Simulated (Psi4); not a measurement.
# [H2]+ (SMILES [H][H+]): UPBE0/d-aug-cc-pVDZ (sweep point 5)

Aim: the vertical electron affinity of [H2]+ at UPBE0/d-aug-cc-pVDZ (sweep point 5), from 2 runs. 

Program for the calculation: Psi4 1.11.

**Experimental background.**

Rovibrational levels of free $\mathrm{H_2^+}$ near dissociation

Q: What was measured, and how?
A: Level positions of the gas-phase cation were measured by pulsed-field-ionization zero-kinetic-energy photoelectron spectroscopy of $\mathrm{H_2}$ in a supersonic beam [1, 2]. Three-photon excitation through intermediate states stretched the molecule stepwise and selected its para or ortho form [2].

Q: How are some of the levels near threshold spaced?
A: In the ground state $X^+\,{}^2\Sigma_g^+$, labelled $(v,N)$, para $(18,2)$ lies $4.349 \pm 0.027\ \mathrm{cm^{-1}}$ above $(17,6)$ [1]. Ortho $(18,1)$ and $(16,9)$ lie $14.56 \pm 0.04$ and $6.39 \pm 0.06\ \mathrm{cm^{-1}}$ below $(18,3)$ [1]. Uncertainties are one standard deviation [1].

Q: Were quasi-bound levels seen?
A: Yes. $(18,4)$ lies $20.41 \pm 0.04\ \mathrm{cm^{-1}}$ above $(17,6)$, and $(17,7)$ lies $17.11 \pm 0.06\ \mathrm{cm^{-1}}$ above $(18,3)$ [1].

Q: How strongly are the bound levels held?
A: Relative to $\mathrm{H^+ + H}(1s)$, the rotationless levels $v=15$, 16, 17 and 18 are bound by $848.74 \pm 0.03$, $431.880 \pm 0.027$, $155.59 \pm 0.03$ and $24.03 \pm 0.11\ \mathrm{cm^{-1}}$ [2]. Much deeper, $(2,1)$ is bound by $17072.15 \pm 0.05\ \mathrm{cm^{-1}}$ [2]. The excited state $A^+\,{}^2\Sigma_u^+$ is only just bound, by $3.42 \pm 0.03\ \mathrm{cm^{-1}}$ in $(0,0)$ and $2.49 \pm 0.04\ \mathrm{cm^{-1}}$ in $(0,1)$ [2].

Q: What should a calculation be compared with?
A: The intervals are the cleaner test, because the near-threshold binding energies rest on a calculated binding energy for the reference level. The rotationless spacings from $v=15$ to 18 are $416.86$, $276.29$ and $131.56\ \mathrm{cm^{-1}}$, from differences of the values in [2]. They call for computed rovibrational levels, not a well depth or harmonic frequency, and at this precision adiabatic and nonadiabatic corrections matter.

Sources

[1] "Observation and calculation of the quasi-bound rovibrational levels of the electronic ground state of H$_2^+$" (2017, arXiv:1701.03603)
[2] "Structure and dynamics of H$_2^+$ near the dissociation threshold: a combined experimental and computational investigation" (2016, arXiv:1606.05322)

The runs below aren't set against these values.

### 1 The structure to begin with

[H2]+: 2 atoms, total charge +1, spin state doublet. As SMILES, `[H][H+]`. The coordinates come from a GFN2-xTB relaxation.

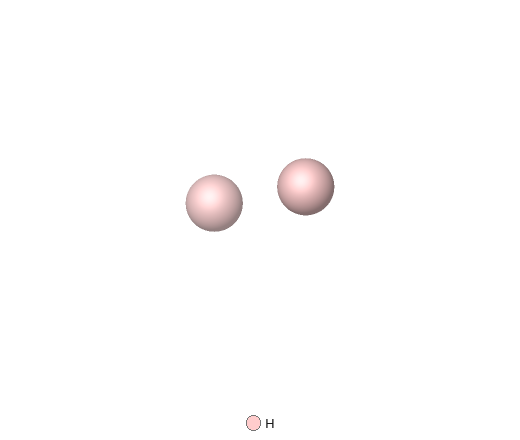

Viewed from a chosen angle; hydrogen pink.

### 2 The energy at UPBE0/d-aug-cc-pVDZ (sweep point 5)

Input file input.inp:

```
memory 1600 mb

molecule {
  1 2
  H      0.00000000     0.00000000     0.00000000
  H      0.00000000     0.00000000     1.94057865
  units bohr
  symmetry c1
}

set reference uks
set puream true
set scf_type pk
set dft_radial_points 99
set dft_spherical_points 590
set maxiter 150

e = energy("pbe0/d-aug-cc-pVDZ")
```

The run is started by

```console
$ psi4 input.inp input.out -n 1
```

input.out:

```text
[...]
  Running in c1 symmetry.
[...]
  Nuclear repulsion =    0.515310214301286
[...]
  Multiplicity = 2
[...]
  Nalpha       = 1
  Nbeta        = 0
[...]
    Number of basis functions: 26
[...]
   @UKS iter   1:    -0.59044172365296    3.46239e-01   4.57135e-03 DIIS/ADIIS
[...]
   @UKS iter   4:    -0.60686427665950   -1.86220e-09   1.84086e-07 DIIS
[...]
   @S^2 Observed:                7.500000000E-01
[...]
    Orbital Energies [Eh]
    ---------------------
    Alpha Occupied:
       1A     -0.943885
    Alpha Virtual:
       2A     -0.405793     3A     -0.186174     4A     -0.186174
       5A     -0.164655     6A     -0.093175     7A     -0.063725
       8A     -0.059523     9A     -0.059523    10A     -0.059063
      11A     -0.042216    12A     -0.034534    13A     -0.034534
      14A      0.022565    15A      0.068525    16A      0.112357
      17A      0.112357    18A      0.282531    19A      0.288257
      20A      0.383233    21A      0.961964    22A      0.961964
      23A      1.068827    24A      1.361729    25A      1.361729
[...]
  @UKS Final Energy:    -0.60686427665950
   => Energetics <=
    Nuclear Repulsion Energy =              0.5153102143012859
    One-Electron Energy =                  -1.1160025547974213
    Two-Electron Energy =                   0.2512251644123416
    DFT Exchange-Correlation Energy =      -0.2573971005757103
    Empirical Dispersion Energy =           0.0000000000000000
    VV10 Nonlocal Energy =                  0.0000000000000000
    Total Energy =                         -0.6068642766595042
[...]
 Multipole Moments:
 ------------------------------------------------------------------------------------
     Multipole            Electronic (a.u.)      Nuclear  (a.u.)        Total (a.u.)
 ------------------------------------------------------------------------------------
 L = 1.  Multiply by 2.5417464519 to convert [e a0] to [Debye]
 Dipole X            :          0.0000000            0.0000000            0.0000000
 Dipole Y            :         -0.0000000            0.0000000           -0.0000000
 Dipole Z            :         -0.0000000            0.0000000           -0.0000000
 Magnitude           :                                                    0.0000000
[...]
```

Wall time 2.4 s (1 thread of Intel Xeon Platinum 8488C (Sapphire Rapids), shared host); peak memory 0.29 GiB.

### 3 Singlet neutral H2

Input file calc.in:

```
memory 1600 MB

molecule geom {
  0 1
  H      0.00000000     0.00000000     0.00000000
  H      0.00000000     0.00000000     1.94057865
  units bohr
  symmetry c1
}

set globals {
  basis                d-aug-cc-pVDZ
  puream               true
  scf_type             pk
  dft_radial_points    99
  dft_spherical_points 590
}

energy_value, wavefunction = energy("pbe0", return_wfn=True)
print_variables()
```

The run is started by

```console
$ psi4 calc.in calc.out -n 1
```

calc.out:

```text
[...]
  Running in c1 symmetry.
[...]
  Nuclear repulsion =    0.515310214301286
[...]
  Multiplicity = 1
[...]
  Nalpha       = 1
  Nbeta        = 1
[...]
    Number of basis functions: 26
[...]
   @RKS iter   1:    -1.13425897439847   -1.97578e-01   1.55180e-03 DIIS/ADIIS
[...]
   @RKS iter   4:    -1.13573162573585   -1.13124e-08   9.18288e-08 DIIS
[...]
    Orbital Energies [Eh]
    ---------------------
    Doubly Occupied:
       1A     -0.390190
    Virtual:
       2A     -0.006325     3A      0.006221     4A      0.019171
       5A      0.035940     6A      0.035940     7A      0.057863
       8A      0.076514     9A      0.078952    10A      0.078952
      11A      0.089657    12A      0.202497    13A      0.230060
      14A      0.230060    15A      0.340232    16A      0.386782
      17A      0.386782    18A      0.540196    19A      0.665282
      20A      0.771887    21A      1.446492    22A      1.446492
      23A      1.575954    24A      1.845112    25A      1.845112
[...]
  @RKS Final Energy:    -1.13573162573585
   => Energetics <=
    Nuclear Repulsion Energy =              0.5153102143012859
    One-Electron Energy =                  -2.1852739371204883
    Two-Electron Energy =                   1.0060555532647104
    DFT Exchange-Correlation Energy =      -0.4718234561813628
    Empirical Dispersion Energy =           0.0000000000000000
    VV10 Nonlocal Energy =                  0.0000000000000000
    Total Energy =                         -1.1357316257358547
[...]
 Multipole Moments:
 ------------------------------------------------------------------------------------
     Multipole            Electronic (a.u.)      Nuclear  (a.u.)        Total (a.u.)
 ------------------------------------------------------------------------------------
 L = 1.  Multiply by 2.5417464519 to convert [e a0] to [Debye]
 Dipole X            :          0.0000000            0.0000000            0.0000000
 Dipole Y            :         -0.0000000            0.0000000           -0.0000000
 Dipole Z            :         -0.0000000            0.0000000           -0.0000000
 Magnitude           :                                                    0.0000000
[...]
```

Wall time 2 s (1 thread of Intel Xeon Platinum 8488C (Sapphire Rapids), shared host); peak memory 0.29 GiB.

### 4 What came out

At UPBE0/d-aug-cc-pVDZ (sweep point 5):

| quantity | value |
| --- | --- |
| doublet [H2]+: total energy | -0.60686 Eh |
| doublet [H2]+: HOMO energy (highest over α and β) | -25.68 eV |
| doublet [H2]+: ⟨S²⟩ | 0.750 |
| singlet neutral H2: total energy | -1.13573 Eh |
| singlet neutral H2: dipole moment | 0.00 D |
| singlet neutral H2: HOMO energy | -10.62 eV |
| singlet neutral H2: LUMO energy | -0.17 eV |
| singlet neutral H2: HOMO–LUMO gap | 10.45 eV |
| vertical electron affinity (to the singlet neutral) | 14.391 eV |

In words: At fixed nuclei the extra electron is bound by 14.39 eV (1389 kJ/mol).
